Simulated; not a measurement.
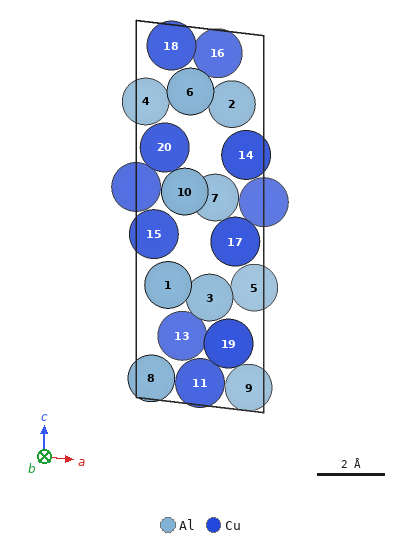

The input geometry (spheres-only view of the cell of the calculation, along the b axis; atoms are numbered from 1 in the order of the input). An atom can appear more than once, as a periodic image.

Single-point calculation, with input and output: AlCu

- system: AlCu (20 atoms in the cell)
- method: DFT PBEsol, scalar-relativistic, plane waves, PAW, no spin polarisation

The structure derives from a Materials Project entry. It belongs to a series of runs on one base structure; here: the crystal above the cut slid by 0.1667 of the vector 0 a1 + 1 a2 (6.320 Å). Figures and captions count atoms from 1; the log counts them from 0 in places.

The input:
```yaml
crystal:
  lattice:
    - [-4.0589765036, -0.006279036, -0.0028303001]
    - [-2.0288954726, 2.0826345057, 5.6116194863]
    - [1.6740747448, 10.2083473413, -4.6727642449]
  atoms:
    - { symbol: Al, position: [0.25, 0.19858972, 0.3084] }
    - { symbol: Al, position: [0.75, 0.61523972, 0.8084] }
    - { symbol: Al, position: [0.5746723583, 0.5324217604, 0.2881658817] }
    - { symbol: Al, position: [0.0746723583, -0.0509282396, 0.7881658817] }
    - { symbol: Al, position: [0.9253276417, 0.8647576796, 0.3286341183] }
    - { symbol: Al, position: [0.4253276417, 0.2814076796, 0.8286341183] }
    - { symbol: Al, position: [0.6191708868, 0.6659171982, 0.5552933883] }
    - { symbol: Al, position: [0.1191708868, 0.2492671982, 0.0552933883] }
    - { symbol: Al, position: [0.8808291132, 0.7312622418, 0.0615066117] }
    - { symbol: Al, position: [0.3808291132, 0.1479122418, 0.5615066117] }
    - { symbol: Cu, position: [0.5, 0.49026472, 0.0584] }
    - { symbol: Cu, position: [0.0, -0.09308528, 0.5584] }
    - { symbol: Cu, position: [0.3615024785, 0.8671815833, 0.1780247043] }
    - { symbol: Cu, position: [0.8615024785, 0.2838315833, 0.6780247043] }
    - { symbol: Cu, position: [0.1384975215, 0.5299978567, 0.4387752957] }
    - { symbol: Cu, position: [0.6384975215, -0.0533521433, 0.9387752957] }
    - { symbol: Cu, position: [0.7766502238, 0.2585520817, 0.4447253603] }
    - { symbol: Cu, position: [0.2766502238, 0.6752020817, 0.9447253603] }
    - { symbol: Cu, position: [0.7233497762, 0.1386273583, 0.1720746397] }
    - { symbol: Cu, position: [0.2233497762, 0.5552773583, 0.6720746397] }
basis:
  ecutwfc: 420
kpoints:
  mp_grid: { grid: [10, 7, 4] }
hamiltonian:
  xc: pbesol
scf:
  occupations: { method: gaussian, width: 0.15 }
output:
  forces: true
  stress: true
  eigenvalues: true
```

Command:
```bash
dft run input.yaml --threads 2 --pin off --max-ram 5120MiB --backend cpu --events-out ev --progress --plain --runs-dir out
```

Log:
```
Engine: dft, aarch64-unknown-linux-gnu
Pseudopotentials: kind: paw
Pseudopotential: Al, paw, valence charge 3, recommended cutoff 420 eV (normal), Al.paw
Pseudopotential: Cu, paw, valence charge 19, recommended cutoff 420 eV (normal), Cu.paw
Functional definition: PBEsol
  exchange = pbesol_x
  correlation = pbesol_c
Crystal: 20 atoms, lattice volume = 272.090 Å³
Basis set: ecut = 420 eV, 5333 PW (Γ), exchange–correlation on 60×90×160 points (8 copies of the dense FFT grid, shifted against one another)
Bands: 132, of which v1, the nominal top of the filled ones, is band 110 counted from 1 (109 counted from 0)
Symmetry: 1 space group operations
Space group: P1 (ITA 1), of the structure as read, at distance tolerance 6.5e-5 Å
k-points: 142 of 280 (time reversal used)
Non-local potential: Al, projectors of the file, l = 0: 2, l = 1: 2, l = 2: 1
Non-local potential: Cu, projectors of the file, l = 0: 3, l = 1: 2, l = 2: 3, l = 3: 1
PAW form: soft (Blöchl's): semilocal exchange-correlation on the pseudo side does not see the compensation charge
PAW frozen core: Al, regenerated for the run's functional, and the local potential with it (the file was generated under x = pbe(κ = 0.804, μ = 0.2195149727645171), c = pbe(β = 0.06672455060314922))
PAW frozen core: Cu, regenerated for the run's functional, and the local potential with it (the file was generated under x = pbe(κ = 0.804, μ = 0.2195149727645171), c = pbe(β = 0.06672455060314922))
PAW one-centre angular grid: Al, 110 points (default); XC on 64 Gauss nodes
PAW one-centre angular grid: Cu, 590 points (default); XC on 64 Gauss nodes
Initial density: superposition of atomic densities (neutral atoms: chi_scale 0, normalization atom), corrected by the library's trained network
Initial wavefunctions: pseudopotential atomic-orbital guess
Functional: x = pbesol(κ = 0.804, μ = 0.12345679012345678), c = pbesol(β = 0.046)
SCF iter   1: F=—  HF=-71132.961787 eV  |F-HF|=—  |Δ(HF+E_count)|=         —  Δρ=1.08e-2  dr2=2.04e-1  ethr=1.77e-3  ⟨swp⟩=6.4  Hψ=74602  notcnv=0  defer=203
preconditioner: auto → Kerker (q_TF=auto, 2.633 Å⁻¹)  [metal: Δε(μ)=0.005 eV  Ē_g=7.604 eV  σ=0.150 eV  W_gap=0.02  n_scr=90 (ndim 8)  ℏωp=26.6 eV  f_vac=0.000  D(μ)=5.16/eV (n_scr^D=30)]
SCF iter   2: F=—  HF=-71132.924064 eV  |F-HF|=—  |Δ(HF+E_count)|=   3.77e-2  Δρ=1.70e-3  dr2=2.57e-2  ethr=9.26e-5  ⟨swp⟩=2.0  Hψ=30431  notcnv=0  defer=246
SCF iter   3: F=—  HF=-71132.921050 eV  |F-HF|=—  |Δ(HF+E_count)|=   3.01e-3  Δρ=1.50e-3  dr2=1.62e-2  ethr=1.17e-5  ⟨swp⟩=1.3  Hψ=19210  notcnv=0  defer=246
SCF iter   4: F=—  HF=-71132.918986 eV  |F-HF|=—  |Δ(HF+E_count)|=   2.06e-3  Δρ=4.68e-4  dr2=2.21e-3  ethr=7.35e-6  ⟨swp⟩=2.1  Hψ=18158  notcnv=0  defer=246
SCF iter   5: F=—  HF=-71132.918965 eV  |F-HF|=—  |Δ(HF+E_count)|=   2.08e-5  Δρ=6.26e-4  dr2=6.76e-4  ethr=1.01e-6  ⟨swp⟩=2.0  Hψ=25775  notcnv=0  defer=246
SCF iter   6: F=—  HF=-71132.918793 eV  |F-HF|=—  |Δ(HF+E_count)|=   1.72e-4  Δρ=1.27e-4  dr2=8.06e-5  ethr=3.07e-7  ⟨swp⟩=2.0  Hψ=32413  notcnv=0  defer=246
SCF iter   7: F=—  HF=-71132.918758 eV  |F-HF|=—  |Δ(HF+E_count)|=   3.46e-5  Δρ=3.38e-5  dr2=1.67e-5  ethr=3.66e-8  ⟨swp⟩=2.0  Hψ=22548  notcnv=0  defer=244
SCF iter   8: F=—  HF=-71132.918757 eV  |F-HF|=—  |Δ(HF+E_count)|=   1.15e-6  Δρ=3.19e-5  dr2=2.78e-6  ethr=7.59e-9  ⟨swp⟩=2.0  Hψ=25706  notcnv=0  defer=244
SCF iter   9: F=—  HF=-71132.918757 eV  |F-HF|=—  |Δ(HF+E_count)|=   4.51e-7  Δρ=1.91e-5  dr2=1.02e-6  ethr=1.26e-9  ⟨swp⟩=2.0  Hψ=31770  notcnv=0  defer=243
SCF iter  10: F=-71132.918756 eV  HF=-71132.918756 eV  |F-HF|=3.66e-8  |Δ(HF+E_count)|=   1.13e-7  Δρ=2.95e-6  dr2=4.82e-8  ethr=4.55e-11  ⟨swp⟩=8.7  Hψ=100173  notcnv=0
SCF 1 converged in 10 iterations: F = -71132.918756 eV  dr2 = 4.82e-8
  greatest PAW one-centre occupation: 1.000 electrons in one spin orbital (limit 2), on the Cu atom at site 17 (counted from 0), in its partial waves of l = 0
```

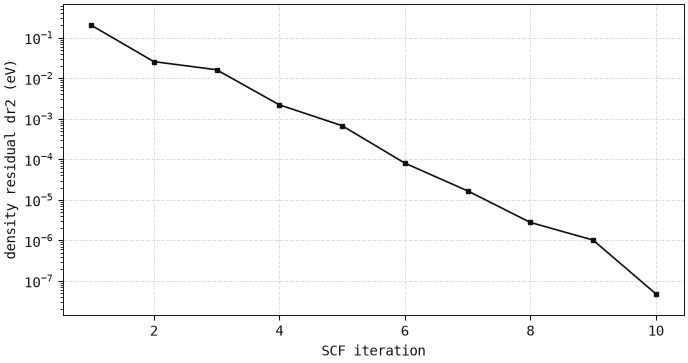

Convergence of the self-consistent field: density residual dr2 against the SCF iteration. The residual falls at every step.

```
SCF converged after 10 iterations
Free energy (F): -71132.918756 eV
Harris-Foulkes:  -71132.918756 eV  (|F-HF|=3.66e-8)
Internal energy: -71132.860931 eV  (E = F + TS)
E sigma→0 (E₀):  -71132.889844 eV
Entropy (-TS):   -0.057825 eV (-2.891 meV/atom)
Fermi energy:    12.395449 eV
--- Per-component energies (eV) ---
  E_band       = -4426.801028
  E_kinetic    = 3251.314032
  E_local      = -57049.960462  (includes V_loc(G=0)·N_el)
  E_nonlocal   = 3990.008288
  E_hartree    = 25664.690306
  E_xc         = -1300.252033
  E_vxc        = -1466.693021  (∫ρ·V_xc dr)
  E_paw        = -20783.808660  (= ΣΔE_a)
  E_vpaw       = -4480.850958  (= ΣTr[D̂ρ^β])
  E_aug_tail   = 0.002506  (compensation charges beyond the density's cutoff)
  E_ewald      = -24907.108320
  E_core_change = 2.253412  (= ΣΔE_core)
  E_smearing   = -0.057825  (= −TS)
  E_closure    = -0.000000  (closes the sum)
  Σ components = -71132.918756   (vs F -71132.918756, Δ=0.00e0)
--- Forces (eV/Å), atoms counted from 1 ---
  atom   1  Al    -0.02164617    -0.08174655     0.01203077
  atom   2  Al     0.02533305     0.10485310    -0.11675857
  atom   3  Al     0.02616802    -0.09154365    -0.06312282
  atom   4  Al    -0.01295065     0.19901055     0.27102404
  atom   5  Al    -0.00119797    -0.02981857    -0.02232132
  atom   6  Al    -0.13306454     0.18995770     0.11229061
  atom   7  Al    -0.00211375    -0.02404318     0.00194505
  atom   8  Al     0.05868279    -0.43896328    -0.38665805
  atom   9  Al     1.12570087     3.35874779    -4.60243132
  atom  10  Al     0.00080245     0.01618772     0.00980563
  atom  11  Cu    -2.39936285     5.18841625   -11.61491849
  atom  12  Cu    -0.00540567     0.02722479     0.01609695
  atom  13  Cu    -0.05035699    -0.09735916     0.06123204
  atom  14  Cu     0.00263276    -0.04049577     0.10410210
  atom  15  Cu     0.01049824     0.01421086    -0.01243939
  atom  16  Cu     0.79493294    -1.32604916     4.71806858
  atom  17  Cu    -0.01405903    -0.03061876    -0.00131887
  atom  18  Cu     0.56922133    -6.66398788    11.47397729
  atom  19  Cu     0.02160216    -0.25862628    -0.01204137
  atom  20  Cu     0.00459620    -0.01538507     0.05149218
  max |Σ_I F_I| component: 5.50e-5 eV/Å
--- Stress (GPa, compression-positive) ---
        2.019022       0.092000       2.480435
        0.092000       2.027750      -8.750415
        2.480434      -8.750416      17.621767
  P = ⅓ Tr σ = 7.2228 GPa (72.228 kbar)
--- Band table (eV; the first three rows and the last of 142) ---
  k-point 0: bands = ["-101.4037", "-101.3597", "-101.1916", "-101.1740", "-101.1391", "-101.1336", "-101.0969", "-101.0952", "-101.0858", "-101.0509", "-59.4786", "-59.0944", "-58.9413", "-58.8245", "-58.7775", "-58.7381", "-58.7260", "-58.7155", "-58.6961", "-58.6918", "-58.6794", "-58.6765", "-58.6566", "-58.6555", "-58.6521", "-58.6373", "-58.6299", "-58.6218", "-58.6174", "-58.6132", "-58.6104", "-58.5996", "-58.5951", "-58.5896", "-58.5834", "-58.5737", "-58.5647", "-58.5442", "-58.5180", "-58.4266", "1.2843", "2.4043", "2.5096", "5.0107", "5.3470", "5.4663", "5.5290", "5.7801", "5.8586", "6.1312", "6.3338", "6.3926", "6.6226", "6.8094", "7.0076", "7.1272", "7.1498", "7.2336", "7.3163", "7.3888", "7.4740", "7.5407", "7.5473", "7.6380", "7.6808", "7.7062", "7.7459", "7.7655", "7.8077", "7.8552", "7.8831", "7.9292", "7.9957", "8.0653", "8.1160", "8.1573", "8.1828", "8.2389", "8.2544", "8.3432", "8.3734", "8.4301", "8.4702", "8.4730", "8.5391", "8.5455", "8.6027", "8.6352", "8.6628", "8.7086", "8.7412", "8.8126", "9.0084", "9.0580", "9.1402", "9.2216", "9.3656", "9.4375", "9.5039", "9.7865", "9.8671", "10.6541", "11.1701", "11.2214", "11.6496", "11.7031", "11.8600", "11.9816", "12.2508", "13.0752", "13.1483", "13.4151", "13.5914", "13.6570", "13.7498", "13.9499", "14.0040", "14.5212", "14.6929", "15.1831", "15.4763", "15.5504", "16.2687", "16.4067", "16.7960", "17.4731", "17.7258", "17.8775", "18.1927", "18.4984", "18.5070", "18.5436"]
  k-point 1: bands = ["-101.4037", "-101.3597", "-101.1916", "-101.1740", "-101.1391", "-101.1336", "-101.0969", "-101.0952", "-101.0858", "-101.0509", "-59.4786", "-59.0944", "-58.9413", "-58.8245", "-58.7775", "-58.7381", "-58.7260", "-58.7155", "-58.6961", "-58.6918", "-58.6794", "-58.6765", "-58.6566", "-58.6555", "-58.6521", "-58.6373", "-58.6299", "-58.6218", "-58.6174", "-58.6132", "-58.6104", "-58.5996", "-58.5951", "-58.5896", "-58.5834", "-58.5737", "-58.5647", "-58.5442", "-58.5180", "-58.4266", "1.3587", "1.9482", "3.0934", "4.6274", "5.1366", "5.4073", "5.5775", "5.8512", "6.0134", "6.2249", "6.3433", "6.4288", "6.7340", "6.9356", "6.9585", "7.0288", "7.1614", "7.2611", "7.3418", "7.3917", "7.4664", "7.4816", "7.5776", "7.6344", "7.6662", "7.6914", "7.7492", "7.7641", "7.8075", "7.8577", "7.8855", "7.9204", "7.9942", "8.0654", "8.1105", "8.1503", "8.1989", "8.2390", "8.2734", "8.3258", "8.3730", "8.4213", "8.4708", "8.5028", "8.5250", "8.5445", "8.5947", "8.6407", "8.6737", "8.7207", "8.7456", "8.7995", "9.0004", "9.0587", "9.1451", "9.2094", "9.3572", "9.4866", "9.6817", "9.8458", "9.9539", "10.2923", "10.9948", "11.2005", "11.2779", "11.5395", "11.9869", "12.1709", "12.3656", "13.0847", "13.1770", "13.3881", "13.5888", "13.6641", "13.8493", "13.9791", "14.2512", "14.6542", "14.8412", "15.0556", "15.3424", "15.7846", "16.2520", "16.5566", "16.8562", "17.1044", "17.5609", "17.7175", "17.8930", "18.1889", "18.2493", "18.6352"]
  k-point 2: bands = ["-101.4037", "-101.3597", "-101.1916", "-101.1740", "-101.1391", "-101.1336", "-101.0969", "-101.0952", "-101.0858", "-101.0509", "-59.4786", "-59.0944", "-58.9413", "-58.8245", "-58.7775", "-58.7381", "-58.7260", "-58.7155", "-58.6961", "-58.6918", "-58.6794", "-58.6765", "-58.6566", "-58.6555", "-58.6521", "-58.6373", "-58.6299", "-58.6218", "-58.6174", "-58.6132", "-58.6104", "-58.5996", "-58.5951", "-58.5896", "-58.5834", "-58.5737", "-58.5646", "-58.5442", "-58.5180", "-58.4266", "1.5693", "1.5936", "3.7961", "3.8724", "5.1887", "5.3293", "5.6578", "5.6927", "6.0565", "6.2749", "6.4624", "6.6101", "6.6988", "6.8911", "6.9320", "7.1637", "7.2079", "7.2753", "7.3001", "7.3673", "7.4341", "7.4791", "7.5907", "7.6020", "7.6570", "7.6876", "7.7472", "7.7680", "7.8349", "7.8484", "7.8785", "7.9141", "7.9831", "8.0654", "8.1128", "8.1461", "8.2112", "8.2512", "8.2580", "8.3251", "8.3801", "8.4190", "8.4744", "8.5052", "8.5185", "8.5453", "8.5850", "8.6402", "8.6891", "8.7198", "8.7280", "8.8457", "8.9855", "9.0594", "9.1374", "9.1882", "9.3512", "9.5643", "9.8719", "9.9723", "10.1920", "10.3641", "10.4093", "10.4691", "11.2024", "11.4529", "12.4524", "12.4991", "12.7298", "12.8364", "13.0169", "13.1926", "13.5411", "13.5726", "13.8867", "13.9571", "14.3977", "14.5814", "15.1447", "15.3123", "15.7926", "15.9975", "16.2427", "16.3261", "16.7199", "16.8408", "17.1190", "17.4334", "17.8183", "17.9099", "18.3449", "18.4342"]
  k-point 141: bands = ["-101.4036", "-101.3597", "-101.1915", "-101.1740", "-101.1390", "-101.1336", "-101.0970", "-101.0952", "-101.0858", "-101.0509", "-59.4786", "-59.0948", "-58.9408", "-58.8241", "-58.7781", "-58.7388", "-58.7267", "-58.7155", "-58.6947", "-58.6930", "-58.6776", "-58.6774", "-58.6572", "-58.6567", "-58.6478", "-58.6381", "-58.6306", "-58.6301", "-58.6140", "-58.6134", "-58.6095", "-58.5986", "-58.5942", "-58.5887", "-58.5831", "-58.5735", "-58.5648", "-58.5445", "-58.5179", "-58.4265", "3.5871", "4.0507", "4.1836", "4.5879", "4.7418", "5.3182", "5.4530", "5.7681", "5.9621", "6.0226", "6.1317", "6.2616", "6.3755", "6.5462", "6.6633", "6.8660", "6.9601", "7.1145", "7.2633", "7.3203", "7.4202", "7.5031", "7.5824", "7.6252", "7.6991", "7.7387", "7.8047", "7.8538", "7.8732", "7.9294", "7.9779", "8.0246", "8.0865", "8.1282", "8.1859", "8.2218", "8.2332", "8.2920", "8.3193", "8.3495", "8.4189", "8.4308", "8.4668", "8.4913", "8.5256", "8.5832", "8.6241", "8.6893", "8.7618", "8.7761", "8.8203", "8.8618", "8.8912", "8.9179", "8.9353", "9.0012", "9.0946", "9.1054", "9.1985", "9.2647", "9.3822", "9.4922", "9.6167", "9.7102", "10.0806", "10.2818", "10.4059", "10.6202", "10.9838", "11.4046", "11.7760", "12.5705", "12.8347", "13.2025", "13.4200", "13.9068", "13.9765", "14.7250", "14.8090", "14.9803", "15.3297", "15.5180", "15.8584", "16.1792", "16.7341", "16.9710", "17.8097", "17.8621", "18.1421", "18.2511", "18.5468", "18.9801"]
```

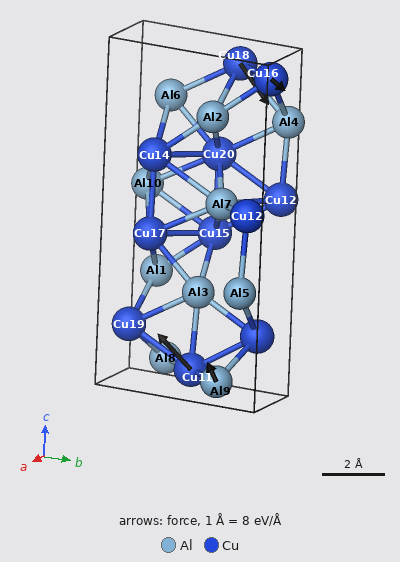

Forces on the atoms as black arrows (ball-and-stick view of the cell of the calculation, seen slightly off an axis; atoms are numbered from 1 in the order of the input); the smallest are left out. The largest act on Cu18 (13.28 eV/Å); Cu11 (12.95 eV/Å); Al9 (5.81 eV/Å); Cu16 (4.96 eV/Å). The geometry is not a stationary point of this energy.

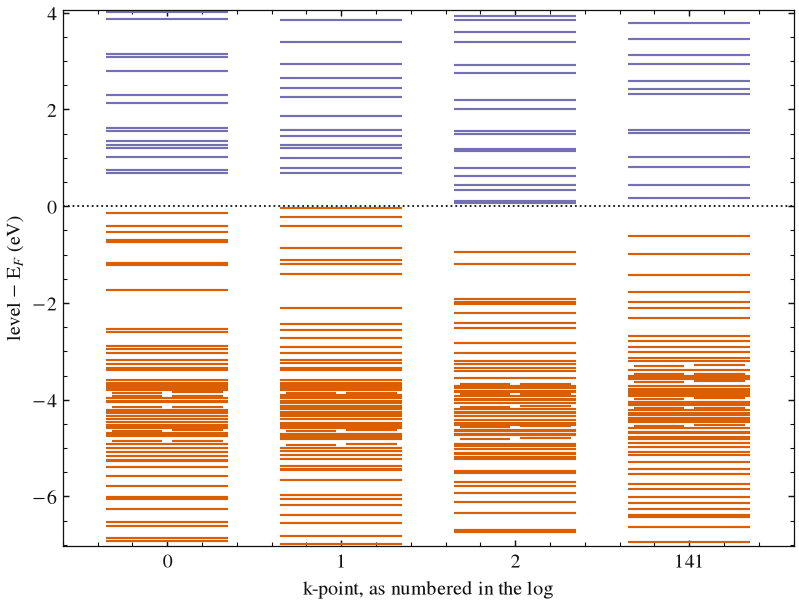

Kohn–Sham levels near the Fermi level (dotted) at the few k-points that the log prints; levels within 0.02 eV of each other stand side by side. The system is metallic on the full mesh.

Key numbers:

```tsv
quantity	value
outcome	converged
space group (tolerance 0.01 Å)	P1 (1)
electrons treated	220
free energy	−71132.9188 eV
Fermi energy	12.395 eV
gap on the k-point mesh	none (metallic)
pressure	7.22 GPa
largest force (length of the vector)	13.281 eV/Å
hardware	2 threads of Arm Neoverse V1, 24 GiB of memory available, shared host
wall time	7.8 min (CPU time 16 min)
peak memory	3.1 GiB
```
